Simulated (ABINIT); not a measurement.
# AlP (F-43m): G0W0 in ABINIT against the bands in the self-energy, part 2 of 2

Wanted: the cheapest bands in the self-energy that holds the gap of AlP (F-43m).

ABINIT 10.8.3; PBE and many-body steps on it, plane waves. Known limits of the many-body steps: not at the basis limit; coarse k mesh.

So far. Step 2 (Screening, 4×4×4 mesh, 264 bands, screening to 217.7 eV): Local fields lower ε∞ by 12 %. On a Γ-centred mesh this coarse the value itself is usually too large, while a short band sum pulls it down.

The database entry behind the starting cell differs from later determinations by our own check (0.1 to 0.3 % short, probably kX units), so it need not match the best structure at ambient conditions.

## (5) 69 bands

Level of this step: G0W0 on PBE, plane waves, norm-conserving pseudopotentials (ABINIT).

The self-energy is evaluated for the states that the input lists, and the levels follow from it, in one-shot runs by the linearised quasiparticle equation.

Input file run.abi:

```
acell 3*1.0 Angstrom
rprim 
  -0.000000000000 2.725500000000 2.725500000000
  2.725500000000 -0.000000000000 2.725500000000
  2.725500000000 2.725500000000 -0.000000000000
ntypat 2
znucl 13 15
natom 2
typat 1 2
xred 
  0.000000000000 0.000000000000 0.000000000000
  0.250000000000 0.250000000000 0.250000000000
pp_dirpath "pseudos"
pseudos "Al.upf, P.upf"
ecut 18
ngkpt 4 4 4
nshiftk 1
shiftk 0 0 0
kptopt 1
chksymbreak 0
istwfk *1
occopt 1
irdwfk 1
optdriver 4
nband 69
gwcalctyp 0
ecutsigx 18
symsigma 1
nkptgw 2
kptgw 
  0.0000000000 0.0000000000 0.0000000000
  0.5000000000 0.5000000000 0.0000000000
bdgw 
  2 8
  3 6
ecuteps 8
irdscr 1
ppmodel 1
indata_prefix "in"
outdata_prefix "out"
tmpdata_prefix "tmp"
```

The run is started by

```
OMP_NUM_THREADS=1 mpirun -n 4 abinit run.abi > log
```

Log:

```text
.Version 10.8.3 of ABINIT. v10.8.2 released Aug 2026.

 Symmetries : space group F-4 3 m (#216); Bravais cF (face-center cubic)
[... echo of the input left out ...]
== DATASET  1 ==================================================================
-   mpi_nproc: 4, omp_nthreads: 1 (-1 if OMP is not activated)

--- !DatasetInfo
iteration_state: {dtset: 1, }
dimensions: {natom: 2, nkpt: 8, mband: 69, nsppol: 1, nspinor: 1, nspden: 1, mpw: 1008, }
cutoff_energies: {ecut:  18.0, pawecutdg:  -1.0, }
[...]
Band     E0 <VxcDFT>   SigX SigC(E0)      Z dSigC/dE  Sig(E)    E-E0       E
[...]
5   5.439  -8.285  -4.492  -3.676   0.795  -0.258  -8.192   0.093   5.532
        6   6.343  -9.002  -4.950  -3.757   0.791  -0.264  -8.769   0.233   6.576

== END DATASET(S) ==============================================================
================================================================================

 -outvars: echo values of variables after computation  --------
           etotal      0.0000000000E+00
            nband          69
             nkpt           8
          spgroup         216
 [... the other variables as echoed above ...]

 Calculation completed.
```

Elapsed: 11 s, on 4 MPI ranks of Arm Neoverse V1, shared host; peak memory 0.57 GiB; 43 s of CPU time.

Numbers from this step:

| Quantity | Value |
| --- | --- |
| G0W0 gap on the points computed | 2.312 eV |
| starting gap on the mesh | 1.564 eV |
| k of the valence top | 0, 0, 0 |
| k of the conduction bottom | 0.5, 0.5, 0 |
| least direct G0W0 gap on the computed points | 4.202 eV |

The gap on the mesh goes from 1.56 eV to 2.31 eV, a correction of +0.75 eV.

## (6) 156 bands

Edit run.abi of step 5 so:

```diff
@@ -24,3 +24,3 @@
 optdriver 4
-nband 69
+nband 156
 gwcalctyp 0
```

Log:

```text
.Version 10.8.3 of ABINIT. v10.8.2 released Aug 2026.

 Symmetries : space group F-4 3 m (#216); Bravais cF (face-center cubic)
[... echo of the input left out ...]
== DATASET  1 ==================================================================
-   mpi_nproc: 4, omp_nthreads: 1 (-1 if OMP is not activated)

--- !DatasetInfo
iteration_state: {dtset: 1, }
dimensions: {natom: 2, nkpt: 8, mband: 156, nsppol: 1, nspinor: 1, nspden: 1, mpw: 1008, }
cutoff_energies: {ecut:  18.0, pawecutdg:  -1.0, }
[...]
Band     E0 <VxcDFT>   SigX SigC(E0)      Z dSigC/dE  Sig(E)    E-E0       E
[...]
5   5.439  -8.285  -4.492  -3.755   0.795  -0.258  -8.254   0.030   5.469
        6   6.343  -9.002  -4.950  -3.856   0.790  -0.265  -8.846   0.155   6.499

== END DATASET(S) ==============================================================
================================================================================

 -outvars: echo values of variables after computation  --------
           etotal      0.0000000000E+00
            nband         156
             nkpt           8
          spgroup         216
 [... the other variables as echoed above ...]

 Calculation completed.
```

The job ended after 21 s (4 MPI ranks; peak memory 0.73 GiB; 83 s of CPU time).

This step gave:

| Item | Value |
| --- | --- |
| G0W0 gap on the points computed | 2.367 eV |
| starting gap on the mesh | 1.564 eV |
| k of the valence top | 0, 0, 0 |
| k of the conduction bottom | 0.5, 0.5, 0 |
| least direct G0W0 gap on the computed points | 4.23 eV |

Against the run before, the gap moves by +0.055 eV.

## (7) 264 bands

Edit run.abi of step 6 so:

```diff
@@ -24,3 +24,3 @@
 optdriver 4
-nband 156
+nband 264
 gwcalctyp 0
```

Log:

```text
.Version 10.8.3 of ABINIT. v10.8.2 released Aug 2026.

 Symmetries : space group F-4 3 m (#216); Bravais cF (face-center cubic)
[... echo of the input left out ...]
== DATASET  1 ==================================================================
-   mpi_nproc: 4, omp_nthreads: 1 (-1 if OMP is not activated)

--- !DatasetInfo
iteration_state: {dtset: 1, }
dimensions: {natom: 2, nkpt: 8, mband: 264, nsppol: 1, nspinor: 1, nspden: 1, mpw: 1008, }
cutoff_energies: {ecut:  18.0, pawecutdg:  -1.0, }
[...]
Band     E0 <VxcDFT>   SigX SigC(E0)      Z dSigC/dE  Sig(E)    E-E0       E
[...]
5   5.439  -8.285  -4.492  -3.774   0.795  -0.258  -8.270   0.015   5.454
        6   6.343  -9.002  -4.950  -3.880   0.790  -0.265  -8.866   0.136   6.479

== END DATASET(S) ==============================================================
================================================================================

 -outvars: echo values of variables after computation  --------
           etotal      0.0000000000E+00
            nband         264
             nkpt           8
          spgroup         216
 [... the other variables as echoed above ...]

 Calculation completed.
```

It took 34 s on 4 MPI ranks; peak memory 0.92 GiB.

Numbers from this step:

| Quantity | Value |
| --- | --- |
| G0W0 gap on the points computed | 2.381 eV |
| starting gap on the mesh | 1.564 eV |
| k of the valence top | 0, 0, 0 |
| k of the conduction bottom | 0.5, 0.5, 0 |
| least direct G0W0 gap on the computed points | 4.236 eV |

Against the run before, the gap moves by +0.014 eV.

## (8) Side by side

Times are wall times on 4 MPI ranks of Arm Neoverse V1, shared host, good to a factor of about two. A run's time includes the screening step that it read.

| run | mesh | bands | screening cutoff (eV) | DFT gap (eV) | gap on the mesh (eV) | direct (eV) | ε∞ used | time |
| --- | --- | --- | --- | --- | --- | --- | --- | --- |
| 12 bands | 4×4×4 | 12 | 217.7 | 1.564 | 2.106 | 4.231 | 10.70 | 28 s |
| 27 bands | 4×4×4 | 27 | 217.7 | 1.564 | 2.205 | 4.180 | 10.70 | 30 s |
| 69 bands | 4×4×4 | 69 | 217.7 | 1.564 | 2.312 | 4.202 | 10.70 | 36 s |
| 156 bands | 4×4×4 | 156 | 217.7 | 1.564 | 2.367 | 4.230 | 10.70 | 45 s |
| 264 bands | 4×4×4 | 264 | 217.7 | 1.564 | 2.381 | 4.236 | 10.70 | 58 s |

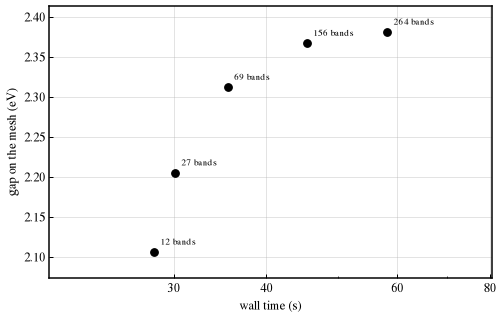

Result against wall time.

## (9) What came out

* 12 bands: 2.106 eV
* 27 bands: 2.205 eV
* 69 bands: 2.312 eV
* 156 bands: 2.367 eV
* 264 bands: 2.381 eV
* known limits: not at the basis limit; coarse k mesh

In words: The setting moved: bands in the self-energy. From 12 bands to 264 bands the gap moves by +0.27 eV, for 2.1 times the time. The last step still moves it by +0.014 eV. Bands and screening cutoff are coupled, so a series along one setting does not show full convergence. Bands and cutoff are finite, so the gap is not at the basis limit. The miss can reach some tenths of an eV and take either sign; the mesh is an error of its own. In the G0W0 runs levels were corrected at 2 k points alone, so a gap called «on the mesh» is the least over those, and an edge elsewhere would be missed. The 4×4×4 mesh is coarse for this cell, which bears on the long-range parts of exchange and screening.

[Paths, hosts, dates, memory and timing lines, banners, echoed tables and standing remarks are left out of the program output.]

[Logs are printed without paths, hosts, clocks, repeated set-up lines and the standing remarks that a program may print on its own settings, such as how far it seeks lower states.]

[Runs of the session that timed out or met a known fault of the program may be left out.]

[Hosts, paths, dates, database ids (printed as entryN), source tags and the programs' standing remarks are cut or masked in the printed files.]

[G0W0 gaps are taken among the corrected bands and points alone; a level outside them can change the order at an edge.]

[Where the unnamed code stands beside ABINIT at settings called matched, ABINIT's density can come from a denser mesh and the files from another edition; pairs whose starting gaps differed by over 0.03 eV were left out, so agreement reads better than it is.]
